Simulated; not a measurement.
# CH5BrO2Si: a spread of methods and bases

How do the results and run time of CH5BrO2Si respond when the settings are drawn wide?

Computed with an electronic-structure code, Gaussian basis. Level: the settings change from run to run.

### 1 The relaxed structure

The geometry comes from an earlier relaxation with PBE0-D4 in a triple-zeta def2 set; it is a stationary point, not always the lowest conformer.

10 atoms, charge 0, spin multiplicity 1.

Atoms are counted from 1 here; the program's logs count them from 0.

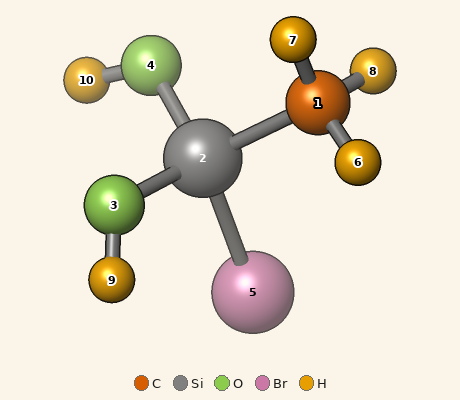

The structure; carbon orange, silicon grey, oxygen green, bromine pink, hydrogen amber; atoms are numbered from 1 in the order of the file.

### 2 B3LYP5/cc-pVTZ

This run has charge +1, multiplicity 2.

File in.yaml:

```yaml
crystal:
  periodic: [false, false, false]
  atoms:
    - {symbol: C, position_ang: [-0.682252, -1.244973, 0.128722]}
    - {symbol: Si, position_ang: [0.157165, 0.375362, -0.106413]}
    - {symbol: O, position_ang: [1.088589, 0.829849, 1.159104]}
    - {symbol: O, position_ang: [1.079703, 0.256399, -1.441453]}
    - {symbol: Br, position_ang: [-1.381985, 1.988339, -0.359803]}
    - {symbol: H, position_ang: [-1.349870, -1.213086, 0.991388]}
    - {symbol: H, position_ang: [0.065750, -2.024303, 0.294363]}
    - {symbol: H, position_ang: [-1.267341, -1.505792, -0.754837]}
    - {symbol: H, position_ang: [0.731010, 1.487185, 1.757318]}
    - {symbol: H, position_ang: [1.642233, 0.999919, -1.665491]}
basis:
  gaussian: {orbitals: cc-pVTZ}
total_charge: 1
magnetization: {spin_polarized: true, initial_magnetization: 1}
hamiltonian: {xc: {name: B3LYP5}}
output: {forces: true}
```

Launch:

```sh
dft run in.yaml --threads 2 --pin off --events-out ev --progress --plain --max-ram 22528MiB --backend cpu
```

Log (excerpt; [...] marks lines left out):

```text
Functional definition: B3LYP5
  name "B3LYP5"
  cite "Stephens, Devlin, Chabalowski & Frisch, J. Phys. Chem. 98, 11623 (1994) doi:10.1021/j100096a001"
  cite "Becke, Phys. Rev. A 38, 3098 (1988) doi:10.1103/PhysRevA.38.3098"
  cite "Lee, Yang & Parr, Phys. Rev. B 37, 785 (1988) doi:10.1103/PhysRevB.37.785"
  cite "Vosko, Wilk & Nusair, Can. J. Phys. 58, 1200 (1980) doi:10.1139/p80-159"
[...]
1486 factors; their error is unknown
[...]
mean field -83127.83492513 eV, -3054.8915874282 hartree, gradient 5.5e-6 eV, S^2 0.754294; 8 other end points of the search recorded, 0 dependent functions left out
[...]
reference -83127.83516666 eV, -3054.8915963043 hartree; 38, 37 occupied and 199, 200 virtual orbitals, 1486 factors
Total energy: -83127.83516666 eV, -3054.8915963043 hartree
Atom 0 at    -0.682252    -1.244973     0.128722 Å, force    -1.075008    -0.970542     0.199037 eV/Å
Atom 1 at     0.157165     0.375362    -0.106413 Å, force     1.701536    -0.525545     0.145543 eV/Å
Atom 2 at     1.088589     0.829849     1.159104 Å, force    -0.452762    -0.083796    -0.208777 eV/Å
Atom 3 at     1.079703     0.256399    -1.441453 Å, force    -0.629299     0.165383    -0.110099 eV/Å
Atom 4 at    -1.381985     1.988339    -0.359803 Å, force    -0.746728     0.490588    -0.263058 eV/Å
Atom 5 at    -1.349870    -1.213086     0.991388 Å, force     0.048235     0.106390     0.007938 eV/Å
Atom 6 at     0.065750    -2.024303     0.294363 Å, force     0.301433     0.271265    -0.026808 eV/Å
Atom 7 at    -1.267341    -1.505792    -0.754837 Å, force     0.057289     0.125202    -0.069228 eV/Å
Atom 8 at     0.731010     1.487185     1.757318 Å, force     0.273120     0.293409     0.525764 eV/Å
Atom 9 at     1.642233     0.999919    -1.665491 Å, force     0.522184     0.127646    -0.200313 eV/Å
Dipole moment:    -0.000785    -0.039744     0.194490 e Å
```

Run time: 57 s. Hardware: 2 threads of AMD EPYC 7R13, shared host; peak memory 1.5 GiB.

Largest force 1.787 eV/Å, ⟨S²⟩ 0.754.

### 3 wB97X/6-31G

This run has unrestricted orbitals, atoms shaken by 0.15 Å, high accuracy.

File in.yaml:

```yaml
crystal:
  periodic: [false, false, false]
  atoms:
    - {symbol: C, position_ang: [-0.394641, -1.233821, 0.069230]}
    - {symbol: Si, position_ang: [0.072513, 0.446908, -0.081053]}
    - {symbol: O, position_ang: [1.328027, 0.857822, 1.037724]}
    - {symbol: O, position_ang: [1.238931, -0.012545, -1.567808]}
    - {symbol: Br, position_ang: [-1.303597, 2.006311, -0.583423]}
    - {symbol: H, position_ang: [-1.465500, -1.077779, 1.153994]}
    - {symbol: H, position_ang: [0.039870, -1.825378, 0.261266]}
    - {symbol: H, position_ang: [-1.282197, -1.597520, -0.780777]}
    - {symbol: H, position_ang: [0.417607, 1.474905, 1.797377]}
    - {symbol: H, position_ang: [1.712455, 0.842794, -1.670602]}
basis:
  gaussian: {orbitals: 6-31G}
magnetization: {spin_polarized: true, initial_magnetization: 0}
hamiltonian: {xc: {name: wB97X}}
accuracy: high
```

Same command.

Log (excerpt; [...] marks lines left out):

```text
Functional definition: wB97X
  name "wB97X"
  cite "Chai & Head-Gordon, J. Chem. Phys. 128, 084106 (2008) doi:10.1063/1.2834918"
  cite "Becke, J. Chem. Phys. 107, 8554 (1997) doi:10.1063/1.475007"
[...]
  # The coefficients of nought are those of the uniform gas.
[...]
      + exact_x_lr(omega)
[...]
      + integral(e_c_pw_opposite_spin*poly(b97_u_opposite, 1, cos1, cos2, cos3, cos4))
1717 factors; integrals over basis functions are off by at most 1.0e-8 eV
372 factors; integrals over basis functions are off by at most 2.0e-9 eV
[...]
mean field -83116.52776902 eV, -3054.4760571057 hartree, gradient 7.0e-8 eV, S^2 0.000000; 0 other end points of the search recorded, 0 dependent functions left out
reference -83116.52776620 eV, -3054.4760570018 hartree; 38, 38 occupied and 41, 41 virtual orbitals, 1717 factors
Total energy: -83116.52776620 eV, -3054.4760570018 hartree
```

Wall time 27 s (2 threads of AMD EPYC 7R13, shared host); peak memory 1.1 GiB.

⟨S²⟩ 0.000.

### 4 r2SCAN/cc-pVTZ

Set apart from the defaults: D3(BJ) with three-body dispersion.

File in.yaml:

```yaml
crystal:
  periodic: [false, false, false]
  atoms:
    - {symbol: C, position_ang: [-0.682252, -1.244973, 0.128722]}
    - {symbol: Si, position_ang: [0.157165, 0.375362, -0.106413]}
    - {symbol: O, position_ang: [1.088589, 0.829849, 1.159104]}
    - {symbol: O, position_ang: [1.079703, 0.256399, -1.441453]}
    - {symbol: Br, position_ang: [-1.381985, 1.988339, -0.359803]}
    - {symbol: H, position_ang: [-1.349870, -1.213086, 0.991388]}
    - {symbol: H, position_ang: [0.065750, -2.024303, 0.294363]}
    - {symbol: H, position_ang: [-1.267341, -1.505792, -0.754837]}
    - {symbol: H, position_ang: [0.731010, 1.487185, 1.757318]}
    - {symbol: H, position_ang: [1.642233, 0.999919, -1.665491]}
basis:
  gaussian: {orbitals: cc-pVTZ}
hamiltonian: {xc: {name: r2SCAN}, dispersion: d3bjatm}
output: {forces: true}
```

Same command.

Log (excerpt; [...] marks lines left out):

```text
Functional definition: r2SCAN
  name "r2SCAN"
  cite "Furness, Kaplan, Ning, Perdew & Sun, J. Phys. Chem. Lett. 11, 8208 (2020) doi:10.1021/acs.jpclett.0c02405"
  cite "Furness, Kaplan, Ning, Perdew & Sun, J. Phys. Chem. Lett. 11, 9248 (2020) doi:10.1021/acs.jpclett.0c03077"
  parent r2scan
[...]
1447 factors; their error is unknown
[...]
mean field -83141.30594592 eV, -3055.3866383112 hartree, gradient 2.7e-5 eV, S^2 0.000000; 0 other end points of the search recorded, 0 dependent functions left out
[...]
reference -83141.30595691 eV, -3055.3866387153 hartree; 38, 38 occupied and 199, 199 virtual orbitals, 1447 factors
Total energy: -83141.37258400 eV, -3055.3890872157 hartree
Atom 0 at    -0.682252    -1.244973     0.128722 Å, force    -0.042604    -0.084317     0.000494 eV/Å
Atom 1 at     0.157165     0.375362    -0.106413 Å, force    -0.173255    -0.035388     0.031762 eV/Å
Atom 2 at     1.088589     0.829849     1.159104 Å, force     0.207298     0.037593     0.203329 eV/Å
Atom 3 at     1.079703     0.256399    -1.441453 Å, force     0.146570    -0.107713    -0.242437 eV/Å
Atom 4 at    -1.381985     1.988339    -0.359803 Å, force    -0.137421     0.130530    -0.023959 eV/Å
Atom 5 at    -1.349870    -1.213086     0.991388 Å, force     0.014216    -0.017998    -0.028263 eV/Å
Atom 6 at     0.065750    -2.024303     0.294363 Å, force    -0.026572     0.006072    -0.002256 eV/Å
Atom 7 at    -1.267341    -1.505792    -0.754837 Å, force     0.010448    -0.009223     0.031104 eV/Å
Atom 8 at     0.731010     1.487185     1.757318 Å, force    -0.021286     0.031335     0.033841 eV/Å
Atom 9 at     1.642233     0.999919    -1.665491 Å, force     0.022607     0.049108    -0.003616 eV/Å
Dipole moment:     0.123933    -0.008482     0.170895 e Å
```

Run time: 7 s. Hardware: 2 threads of AMD EPYC 7R13, shared host; peak memory 0.41 GiB.

Largest force 0.303 eV/Å, dipole 1.01 D.

### 5 wB97X-V/ANO-RCC-VTZP

Options: multiplicity 3, atoms shaken by 0.15 Å.

File in.yaml:

```yaml
crystal:
  periodic: [false, false, false]
  atoms:
    - {symbol: C, position_ang: [-0.442182, -1.437300, 0.096935]}
    - {symbol: Si, position_ang: [0.213045, 0.618283, -0.210415]}
    - {symbol: O, position_ang: [1.292649, 0.987440, 1.299508]}
    - {symbol: O, position_ang: [0.925854, 0.431110, -1.217536]}
    - {symbol: Br, position_ang: [-1.485496, 2.054203, -0.417657]}
    - {symbol: H, position_ang: [-1.306762, -1.282821, 1.102343]}
    - {symbol: H, position_ang: [0.391965, -1.839741, 0.156949]}
    - {symbol: H, position_ang: [-1.142637, -1.402441, -0.833788]}
    - {symbol: H, position_ang: [0.919696, 1.292005, 2.011346]}
    - {symbol: H, position_ang: [1.483215, 0.788837, -1.888032]}
basis:
  gaussian: {orbitals: ANO-RCC-VTZP}
magnetization: {spin_polarized: true, initial_magnetization: 2}
hamiltonian: {xc: {name: wB97X-V}}
output: {forces: true}
```

The command is unchanged.

Log (excerpt; [...] marks lines left out):

```text
Functional definition: wB97X-V
  name "wB97X-V"
  cite "Mardirossian & Head-Gordon, Phys. Chem. Chem. Phys. 16, 9904 (2014) doi:10.1039/C3CP54374A"
  cite "Becke, J. Chem. Phys. 107, 8554 (1997) doi:10.1063/1.475007"
  cite "Vydrov & Van Voorhis, J. Chem. Phys. 133, 244103 (2010) doi:10.1063/1.3521275"
[...]
      + integral(e_c_pw_opposite_spin*poly(b97_u_opposite, cos0, cos1)) + vv10(b, c)
1726 factors; their error is unknown
439 factors; integrals over basis functions are off by at most 1.4e-5 eV
[...]
mean field -84015.51376330 eV, -3087.5131830406 hartree, gradient 3.4e-5 eV, S^2 2.008237; 4 other end points of the search recorded, 0 dependent functions left out
[...]
reference -84015.51376730 eV, -3087.5131831878 hartree; 39, 37 occupied and 198, 200 virtual orbitals, 1726 factors
Total energy: -84015.51376730 eV, -3087.5131831878 hartree
Relativity: scalar
Atom 0 at    -0.442182    -1.437300     0.096935 Å, force   -13.523293     1.905842     1.230624 eV/Å
Atom 1 at     0.213045     0.618283    -0.210415 Å, force   -19.843666     7.794858    34.399797 eV/Å
Atom 2 at     1.292649     0.987440     1.299508 Å, force     2.908368    -3.527115    -8.732856 eV/Å
Atom 3 at     0.925854     0.431110    -1.217536 Å, force    21.956353    -5.262063   -30.632535 eV/Å
Atom 4 at    -1.485496     2.054203    -0.417657 Å, force    -1.549522     1.612654    -0.692924 eV/Å
Atom 5 at    -1.306762    -1.282821     1.102343 Å, force     3.511156    -0.615406    -3.027675 eV/Å
Atom 6 at     0.391965    -1.839741     0.156949 Å, force     7.790550    -4.071239     0.680175 eV/Å
Atom 7 at    -1.142637    -1.402441    -0.833788 Å, force     1.883341    -0.217464     1.353803 eV/Å
Atom 8 at     0.919696     1.292005     2.011346 Å, force    -3.748756     2.646725     6.215065 eV/Å
Atom 9 at     1.483215     0.788837    -1.888032 Å, force     0.615468    -0.266791    -0.793474 eV/Å
Dipole moment:     0.266557    -0.597767    -0.441554 e Å
```

Wall time 84 s (2 threads of AMD EPYC 7R13, shared host); peak memory 1.7 GiB.

Largest force 40.471 eV/Å, dipole 3.79 D, ⟨S²⟩ 2.008.

### 6 B3LYP5/6-31G

This run has atoms shaken by 0.08 Å, density fitting with cc-pVTZ-jkfit.

File in.yaml:

```yaml
crystal:
  periodic: [false, false, false]
  atoms:
    - {symbol: C, position_ang: [-0.625239, -1.221982, 0.129077]}
    - {symbol: Si, position_ang: [0.325387, 0.464693, -0.020280]}
    - {symbol: O, position_ang: [1.139227, 1.018662, 1.113882]}
    - {symbol: O, position_ang: [1.105625, 0.221897, -1.493655]}
    - {symbol: Br, position_ang: [-1.289589, 1.944286, -0.330053]}
    - {symbol: H, position_ang: [-1.360039, -1.079855, 1.016598]}
    - {symbol: H, position_ang: [0.034906, -2.021090, 0.450184]}
    - {symbol: H, position_ang: [-1.181464, -1.533662, -0.723731]}
    - {symbol: H, position_ang: [0.666017, 1.393482, 1.717393]}
    - {symbol: H, position_ang: [1.741471, 0.897618, -1.560950]}
basis:
  gaussian: {orbitals: 6-31G, fitting: {mean_field: cc-pVTZ-jkfit}}
hamiltonian: {xc: {name: B3LYP5}}
output: {forces: true}
```

Launched as before.

Log (excerpt; [...] marks lines left out):

```text
Functional definition: B3LYP5
  name "B3LYP5"
  cite "Stephens, Devlin, Chabalowski & Frisch, J. Phys. Chem. 98, 11623 (1994) doi:10.1021/j100096a001"
  cite "Becke, Phys. Rev. A 38, 3098 (1988) doi:10.1103/PhysRevA.38.3098"
  cite "Lee, Yang & Parr, Phys. Rev. B 37, 785 (1988) doi:10.1103/PhysRevB.37.785"
  cite "Vosko, Wilk & Nusair, Can. J. Phys. 58, 1200 (1980) doi:10.1139/p80-159"
[...]
715 factors; integrals over basis functions are off by at most 2.9e-2 eV
[...]
mean field -83117.92069321 eV, -3054.5272461252 hartree, gradient 4.8e-5 eV, S^2 0.000000; 0 other end points of the search recorded, 0 dependent functions left out
[...]
reference -83117.92091925 eV, -3054.5272544320 hartree; 38, 38 occupied and 41, 41 virtual orbitals, 715 factors
Total energy: -83117.92091925 eV, -3054.5272544320 hartree
Atom 0 at    -0.625239    -1.221982     0.129077 Å, force    -0.286742     1.280059     3.279698 eV/Å
Atom 1 at     0.325387     0.464693    -0.020280 Å, force    -6.138725    -7.232661    -7.791561 eV/Å
Atom 2 at     1.139227     1.018662     1.113882 Å, force     8.881362    -0.594380     0.913201 eV/Å
Atom 3 at     1.105625     0.221897    -1.493655 Å, force    -0.476600    -1.026293     0.352384 eV/Å
Atom 4 at    -1.289589     1.944286    -0.330053 Å, force    -1.742762     1.786588    -0.295452 eV/Å
Atom 5 at    -1.360039    -1.079855     1.016598 Å, force     0.827940    -0.353977    -1.365833 eV/Å
Atom 6 at     0.034906    -2.021090     0.450184 Å, force     0.368025    -0.271393    -0.106165 eV/Å
Atom 7 at    -1.181464    -1.533662    -0.723731 Å, force    -0.326521     0.119656    -0.956519 eV/Å
Atom 8 at     0.666017     1.393482     1.717393 Å, force    -3.535780     4.511096     7.401691 eV/Å
Atom 9 at     1.741471     0.897618    -1.560950 Å, force     2.429803     1.781306    -1.431443 eV/Å
Dipole moment:     0.170239    -0.022134     0.471381 e Å
```

It took 2.1 s on 2 threads of AMD EPYC 7R13, shared host.

Largest force 12.276 eV/Å, dipole 2.41 D.

(Continued in part 2 of 2.)
